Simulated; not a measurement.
# Ga_Ca (0) in a 54-atom cell of CaO (Fm-3m), part 2 of 2

Aim: the structure, spin and electronic states of Ga_Ca in CaO (Fm-3m) with charge 0. The model is a cell of 54 host atoms with 1 Ca taken out and 1 Ga put in.

Plane-wave PAW DFT, r2SCAN; relaxation and single points of a defect supercell.

So far: Set-up; Relaxing the atoms, r2SCAN.

## Step 2: Relaxing the atoms, r2SCAN (continued)

Level of this step: plane-wave PAW DFT, r2SCAN; relaxation of all atoms of a defect supercell; PAW set soft_1.

The steps of the relaxation:

| step | energy less that of the first step (eV) | largest force component (eV/Å) |
| --- | --- | --- |
| 1 | 0.0000 | 0.8033 |
| 2 | 0.5894 | 1.0494 |
| 3 | -0.5858 | 0.1222 |
| 4 | -0.6214 | 0.1724 |
| 5 | -0.7020 | 0.2270 |
| 6 | -0.6417 | 1.4056 |
| 7 | -0.7758 | 0.1386 |
| 8 | -0.8003 | 0.0196 |
| 9 | -0.8003 | 0.0206 |
| 10 | -0.8005 | 0.0026 |

Relaxation steps 2, 6 were tried and not accepted.

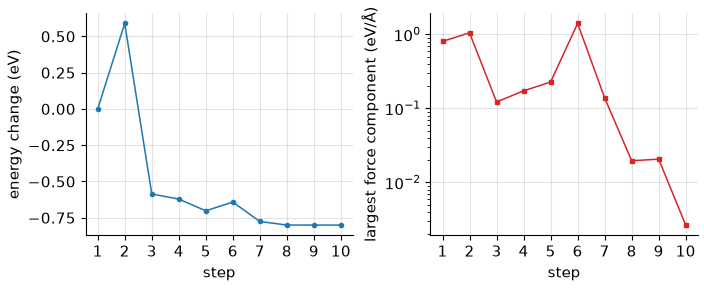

Energy and largest force along the relaxation.

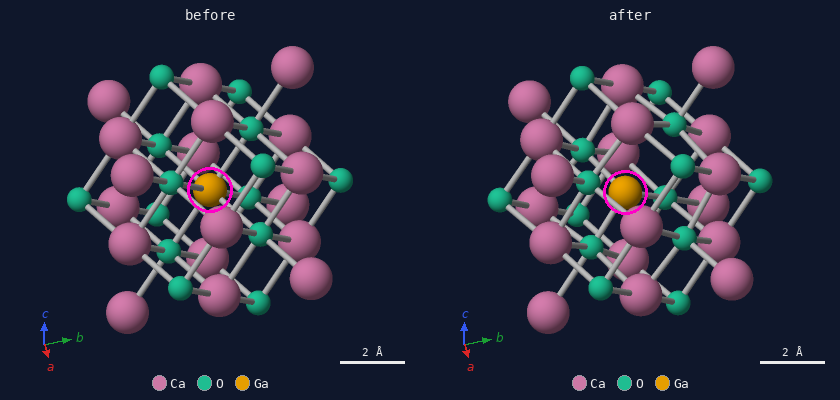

Before and after: the atoms that start within 5 Å of the centre. Ga51, which moves most, is ringed if it is among them.

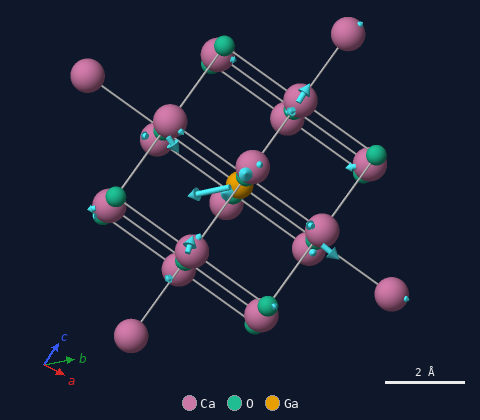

Displacements in the relaxation from the typed sites near the centre, exaggerated, the mean shift taken out; the longest in the cell stands for 0.39 Å.

The atoms that moved most (Å, from the sites as typed, ahead of the random displacement, the mean shift of all atoms taken out):

| atom | dx | dy | dz | length |
| --- | --- | --- | --- | --- |
| Ga51 | -0.227 | -0.227 | -0.227 | 0.394 |
| O46 | -0.012 | 0.177 | -0.012 | 0.178 |
| O34 | 0.177 | -0.012 | -0.012 | 0.178 |
| O50 | -0.012 | -0.012 | 0.177 | 0.178 |
| O32 | -0.047 | 0.142 | -0.047 | 0.157 |
| O28 | -0.047 | -0.047 | 0.141 | 0.156 |
| O44 | 0.141 | -0.047 | -0.047 | 0.156 |
| Ca39 | -0.059 | -0.005 | -0.059 | 0.084 |

The largest force component ends at 0.0026 eV/Å, within the tolerance of 0.02 eV/Å. The energy fell by 0.80 eV, counted from the randomly displaced start.

Neighbours of Ga51 at the end:

| atom | distance (Å) |
| --- | --- |
| O32 | 2.045 |
| O28 | 2.045 |
| O44 | 2.045 |
| O50 | 2.819 |
| O46 | 2.819 |
| O34 | 2.819 |
| Ca45 | 3.142 |
| Ca49 | 3.142 |
| Ca33 | 3.142 |

## Step 3: Single point on the relaxed structure

The relaxed structure is kept and the sampling changed to a 2×2×2 shifted mesh. This run also reports how far each state near the gap is spread, and the spin density at the nuclei.

The sampling is now a 2×2×2 shifted mesh.

q0_M1.point/input.yaml

```yaml
crystal:
  checkpoint: "../q0_M1.relax.run"
  host: checkpoint
basis:
  ecutwfc: 500
  xc_grid: 2
hamiltonian:
  xc: r2scan
  pseudopotentials: { kind: paw, paw: { folder: soft_1 } }
kpoints:
  mp_grid: { grid: [2, 2, 2], shift: [0.5, 0.5, 0.5] }
magnetization:
  spin_polarized: true
  initial_magnetization: 1
  spin_locking: { lock_magnetization: hard }
scf:
  occupations: { method: fermi_dirac, width: 0.01 }
  max_iter: 100
output:
  forces: true
  eigenvalues: true
  charged_corrections:
    epsilon: 3.85
    static_epsilon: 16.67
    defect_position: [0.666667, 0.666667, 0.333333]
  eigenstates: { localisation: true }
  populations: true
  efg: {}
checkpoint:
  read: "../q0_M1.relax.run"
  write: "../q0_M1.point.run"
  compress: false
  write_wavefunctions: false
  write_every: 100000
```

Run with:

```console
$ dft run input.yaml --threads 4 --pin off --max-ram 7536MiB --backend cpu --events-out ev --progress --plain --runs-dir out
```

Numbers of over 12 decimals in the logs are rounded to 6 here.

What it wrote:

```text
[...]
Warning: the atoms were moved onto the symmetric positions of the space group found under crystal.symmetry.tolerance 1.0e-5 (fractional; [...]
[...]
Warning: checkpoint.read: the run can stay near the saved state's solution: 44 site(s) moved relative to the saved geometry (max |Δs| = 4.568e-6 fractional); [...]
crystal.checkpoint: the structure is that of <dir>, a `relax` run, at its step 10: its result, under r2scan at a charge of 0 e; 54 atoms read, 0 with a starting moment; crystal.structure_sha256 for this input is
[...]
Crystal: 54 atoms, lattice volume = 744.345 Å³
Basis set: ecut = 500 eV, 18883 PW (Γ), exchange–correlation on 150×150×150 points (8 copies of the dense FFT grid, shifted against one another)
Bands: 272, of which v1, the nominal top of the filled ones, is band 218 counted from 1 (217 counted from 0)
Symmetry: 2 space group operations
[...]
k-points: 3 of 8 (time reversal used)
[...]
Starting moments: Σ|m| = 1 μB on 54 of 54 sites; this step starts from the density that it was given
[...]
SCF iter   8: F=-66604.223256 eV  HF=-66604.223256 eV  |F-HF|=2.53e-9  |Δ(HF+E_count)|=   3.93e-9  Δρ=7.16e-7 (↑7.11e-7 ↓7.16e-7)  dr2=1.05e-8  dr2_τ=2.18e-10  dr2_m=3.04e-10  M=1.000 μB ∫|m|=1.223 μB  ethr=1.21e-11  ⟨swp⟩=3.0  Hψ=3477  notcnv=0
SCF 1 converged in 8 iterations: F = -66604.223256 eV  dr2 = 1.05e-8
[...]
this state was not tested for a lower state beside it, because the mixer in use, unlike msr1, does not test its closes by its own steps (another_mixer; see scf.mixing.algorithm and scf.lower_state_search)
SCF converged after 8 iterations
Magnetization: 1.0000 μB (218.0000 up, 217.0000 down)
Absolute magnetization: 1.1499 μB (∫|ρ↑−ρ↓|, with the PAW one-centre terms)
[...]
Per-site moments (μB) at R_I (Å): [(0.0031091, 0.931475), (0.00048382, 0.987945), (-1.504316918260668e-5, 0.988415), [... 51 left out ...]
Free energy (F): -66604.223256 eV
[...]
Internal energy: -66604.223256 eV  (E = F + TS)
E sigma→0 (E₀):  -66604.223256 eV
Fermi energy:    10.431141 (↑ 10.877522, ↓ 9.155212) eV
[...]
--- Forces (eV/Å), atoms counted from 1 ---
  atom   1  Ca     0.00253896     0.00222001    -0.00084837
  atom   2  O     -0.00645995    -0.00672950    -0.00144068
  [... 12 atoms left out ...]
  atom  15  Ca    -0.00075343     0.00425434     0.00344582
  [... 12 atoms left out ...]
  atom  28  O     -0.00552394    -0.00515378    -0.03764856
  [... 3 atoms left out ...]
  atom  32  O     -0.00559649    -0.03863844    -0.00559649
  [... 1 atom left out ...]
  atom  34  O      0.01258781    -0.00232793    -0.00217132
  [... 4 atoms left out ...]
  atom  39  Ca     0.00391873    -0.00083136     0.00391873
  [... 4 atoms left out ...]
  atom  44  O     -0.03764856    -0.00515378    -0.00552394
  [... 1 atom left out ...]
  atom  46  O     -0.00218109     0.01082913    -0.00218109
  [... 3 atoms left out ...]
  atom  50  O     -0.00217132    -0.00232793     0.01258781
  atom  51  Ga     0.01248509     0.01134484     0.01248509
  [... 1 atom left out ...]
  atom  53  Ca     0.00344582     0.00425434    -0.00075343
  [... 1 atom left out ...]
  max |Σ_I F_I| component: 2.10e-2 eV/Å
--- PAW observables at the nuclei: V_zz in 10²¹ V/m², potentials from the cell's mean, atoms counted from 1 ---
  [... 28 lines on atoms farther from the defect left out ...]
  atom  15  Ca V_zz =    +1.024937   η = 0.3506   by run symmetry: allowed
            electrostatic potential = -2216.690175 V   contact ρ = 41613.952476 e/Å³   contact ρ_s (e/Å³): all electrons -0.014328, valence -0.015800
  [... 24 lines on atoms farther from the defect left out ...]
  atom  28  O  V_zz =    +5.548038   η = 0.0118   by run symmetry: allowed
[...]
atom  32  O  V_zz =    +5.549693   η = 0.0118   by run symmetry: allowed
[...]
atom  34  O  V_zz =    +0.655406   η = 0.1009   by run symmetry: allowed
[...]
atom  39  Ca V_zz =    +1.023842   η = 0.3527   by run symmetry: allowed
[...]
atom  44  O  V_zz =    +5.548038   η = 0.0118   by run symmetry: allowed
[...]
atom  46  O  V_zz =    +0.653905   η = 0.1019   by run symmetry: allowed
[...]
atom  50  O  V_zz =    +0.655406   η = 0.1009   by run symmetry: allowed
[...]
atom  51  Ga V_zz =    -1.727683   η = 0.0036   by run symmetry: allowed
[...]
atom  53  Ca V_zz =    +1.024937   η = 0.3506   by run symmetry: allowed
[...]
--- Band table (eV; the first three rows and the last of 6) ---
[...]
[... further k-points left out ...]
--- Löwdin populations: 54 sites ---
  site symbol       q [e]    m [muB]
     0     Ca      8.3331     0.0014
     1      O      7.3656     0.0006
  [... 12 atoms left out ...]
    14     Ca      8.3311     0.0009
  [... 12 atoms left out ...]
    27      O      7.1544     0.0686
  [... 3 atoms left out ...]
    31      O      7.1543     0.0686
  [... 1 atom left out ...]
    33      O      7.3055     0.0632
  [... 4 atoms left out ...]
    38     Ca      8.3311     0.0009
  [... 4 atoms left out ...]
    43      O      7.1544     0.0686
  [... 1 atom left out ...]
    45      O      7.3055     0.0633
  [... 3 atoms left out ...]
    49      O      7.3055     0.0632
    50     Ga     12.6491     0.5363
  [... 1 atom left out ...]
    52     Ca      8.3311     0.0009
  [... 1 atom left out ...]
  spilling = 0.017558 (of n_electrons = 435.000000)
```

Wall time 2.9 min (4 threads of Arm Neoverse V1, shared host); peak memory 5.1 GiB; 11 min of CPU time.

Under r2SCAN at a 2×2×2 shifted mesh the largest force component on this structure is 0.04 eV/Å.

States next to the filling edge at the first k-point, on the run's own zero (eigenstates.tsv). The participation number counts the atoms that a state is spread over, of 54; bands count from 0.

| spin | band | energy (eV) | occupation | participation | largest share on | share |
| --- | --- | --- | --- | --- | --- | --- |
| down | 211 | 7.019 | 1.00 | 18.6 | O46 | 0.10 |
| down | 212 | 7.107 | 1.00 | 10.9 | O34 | 0.20 |
| down | 213 | 7.107 | 1.00 | 10.9 | O46 | 0.26 |
| down | 214 | 7.122 | 1.00 | 27.8 | O52 | 0.05 |
| down | 215 | 7.306 | 1.00 | 20.1 | O34 | 0.12 |
| down | 216 | 7.306 | 1.00 | 20.1 | O46 | 0.14 |
| down | 217 | 10.997 | 0.00 | 5.2 | Ga51 | 0.40 |
| down | 218 | 12.130 | 0.00 | 44.5 | Ca5 | 0.03 |
| down | 219 | 12.142 | 0.00 | 44.2 | Ca31 | 0.03 |
| down | 220 | 12.142 | 0.00 | 44.2 | Ca27 | 0.03 |
| down | 221 | 12.592 | 0.00 | 42.9 | Ca7 | 0.04 |
| up | 212 | 7.013 | 1.00 | 14.4 | O34 | 0.16 |
| up | 213 | 7.013 | 1.00 | 14.4 | O46 | 0.21 |
| up | 214 | 7.102 | 1.00 | 26.7 | O52 | 0.06 |
| up | 215 | 7.267 | 1.00 | 27.6 | O46 | 0.06 |
| up | 216 | 7.267 | 1.00 | 27.6 | O34 | 0.05 |
| up | 217 | 9.813 | 1.00 | 5.1 | Ga51 | 0.39 |
| up | 218 | 12.128 | 0.00 | 44.6 | Ca5 | 0.03 |
| up | 219 | 12.139 | 0.00 | 44.2 | Ca31 | 0.03 |
| up | 220 | 12.139 | 0.00 | 44.3 | Ca27 | 0.03 |
| up | 221 | 12.586 | 0.00 | 42.9 | Ca7 | 0.04 |
| up | 222 | 12.617 | 0.00 | 41.5 | Ca7 | 0.05 |

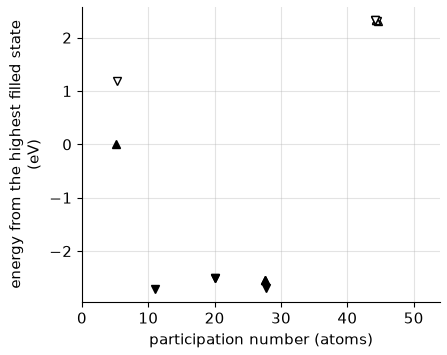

States next to the filling edge at the first k-point: energy against spread. Filled marks are occupied, open marks empty; triangles up and down are the spins.

Under r2SCAN at the first k-point of a 2×2×2 shifted mesh, the highest filled state is spin up, spread over 5 of 54 atoms, and the lowest empty one, 1.18 eV above it, is spin down, spread over 5 of 54 atoms.

Löwdin populations of the atoms near the centre, and their excess over far atoms of the same element, which can also hold differences between inequivalent host sites (the log counts sites from 0):

| atom | distance from the centre (Å) | electrons | excess |
| --- | --- | --- | --- |
| Ga51 | 0.40 | 12.649 | - |
| O28 | 2.26 | 7.154 | -0.212 |
| O44 | 2.26 | 7.154 | -0.212 |
| O32 | 2.26 | 7.154 | -0.212 |
| O46 | 2.57 | 7.306 | -0.061 |
| O34 | 2.57 | 7.306 | -0.061 |
| O50 | 2.57 | 7.306 | -0.061 |
| Ca53 | 3.30 | 8.331 | -0.004 |

The largest moments in the atoms' spheres: Ga51 0.17, O46 0.07, O34 0.07, O50 0.07, O44 0.07, O28 0.07 μB.

Isotropic hyperfine couplings from the contact spin densities (Fermi contact term with core polarisation, no dipolar part), the largest:

| atom | isotope | distance from the centre (Å) | contact spin density (e/Å³) | A (MHz) |
| --- | --- | --- | --- | --- |
| Ga51 | 69Ga | 0.40 | 38.9 | 6198.5 |
| O28 | 17O | 2.26 | 0.756 | -67.9 |
| O44 | 17O | 2.26 | 0.756 | -67.9 |
| O32 | 17O | 2.26 | 0.756 | -67.9 |
| O46 | 17O | 2.57 | 0.592 | -53.2 |
| O34 | 17O | 2.57 | 0.592 | -53.1 |
| O50 | 17O | 2.57 | 0.592 | -53.1 |
| Ca11 | 43Ca | 4.83 | 0.108 | -4.8 |
| Ca1 | 43Ca | 4.83 | 0.108 | -4.8 |
| Ca23 | 43Ca | 4.83 | 0.108 | -4.8 |

From the caveats of place-levels on the r2SCAN run of this state at a 2×2×2 shifted mesh, each cut to its opening words:

- charge 0 (1 μB): its alignment with the host at atomic sites is doubtful: the cell is too small to show whether the defect's potential has decayed: take a larger one
- charge 0 (1 μB): the far atoms show a dipole or second moment of the defect's charge, for which the correction takes or leaves out 0.073 eV: further moments aren't read, and [...]
- charge 0 (1 μB): flagged: stability check not made

## Step 4: Outcome

* charge: 0
* total moment: 1.00 μB, locked in the input
* energy gained in the first finished relaxation of this state as set up: 0.80 eV, from the randomly displaced start
* largest displacement from the ideal sites: 0.39 Å
* neighbours of Ga51: O 2.04, O 2.04, O 2.05, O 2.82, O 2.82, O 2.82 Å
* move of Ga51 off its site: 0.39 Å
* highest filled state at the first k-point: spin up, spread over 5 of 54 atoms
* lowest empty state at the first k-point: 1.18 eV above it, spin down, spread over 5 of 54 atoms
* largest moment in an atom's sphere: 0.17 μB on Ga51
* largest contact hyperfine coupling: 6198 MHz (69Ga, Ga51)

In words: At charge 0 the cell relaxes by 0.80 eV from its start (a figure that depends in part on that start) in its first finished relaxation; after the last one (r2SCAN) atoms stand up to 0.39 Å from the ideal sites; at the first k-point the highest filled state is spread over 5 of 54 atoms and the lowest empty one lies 1.18 eV above it. place-levels (r2SCAN) holds charge 0 at 1 μB, and puts (+1/0) at 3.15 eV (no change of the lowest state) and (0/−1) at 2.88 eV (no change of the lowest state) above the valence top, with a gap of 4.20 eV. The energy fell by 0.800 eV from the randomly displaced start; against the sites as typed, Ga51 ends farthest off, by 0.39 Å, once the mean shift is taken out. Keep in mind: r2SCAN makes the gap too small and tends to spread out bound carriers.

[Logs are printed without paths, hosts, clocks, repeated set-up lines and the standing remarks that a program may print on its own settings, such as how far it seeks lower states.]

[Hosts, paths, dates, database ids (printed as entryN), source tags and the programs' standing remarks are cut or masked in the printed files.]

[A defect's name tells the site on which it was built; relaxed atoms can leave that site.]

[For some hosts the program warned that the k-mesh of the response run may be too coarse for force constants and the static dielectric constant; such warnings are not shown here.]
